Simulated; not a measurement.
# How the lattice of CaO takes up heat

Lime (CaO), cubic, space group Fm3̄m (No. 225), with a = 4.707 Å. The phonons behind the curve were computed with LDA from displaced atoms in supercells that cover a 6 × 6 × 6 mesh of wavevectors, at the computed lattice constants.

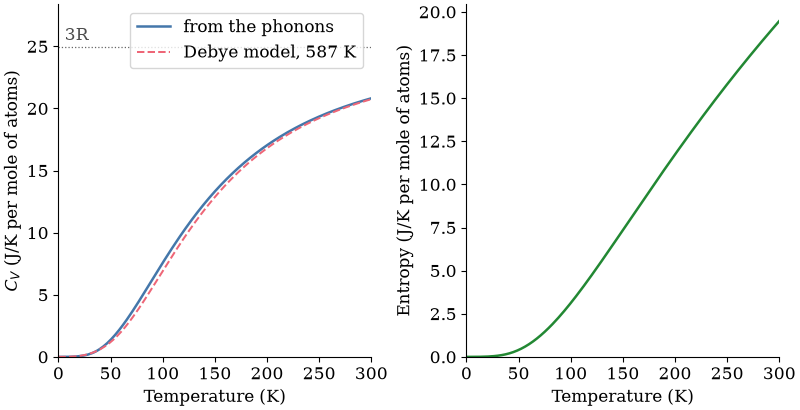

At 300 K the heat capacity is 20.8 J/K per mole of atoms, 83 % of the classical 3R = 24.9. It passes half of the classical value at 141 K. The highest phonon frequency is 570 cm⁻¹, which corresponds to 819 K: far below that temperature the stiffest modes are hardly excited. The dashed line is a Debye model with 587 K, taken from the second moment of the spectrum. It departs most near 98 K, where it is 0.7 J/K lower than the sum over the computed modes. The vibrational entropy at 300 K is 19.5 J/K per mole of atoms. All of this is harmonic, at constant volume.

Run time: 2.7 min on 1 × NVIDIA GB200 with 18 threads of Arm Neoverse V2, shared host (finite-displacement phonons and thermal conductivity, LDA, CaO, 2 atoms in the unit cell, k-mesh 12×12×12, cutoff 420 eV, q-mesh 6×6×6, third-order supercell 3×3×3, dense mesh 23×23×23).
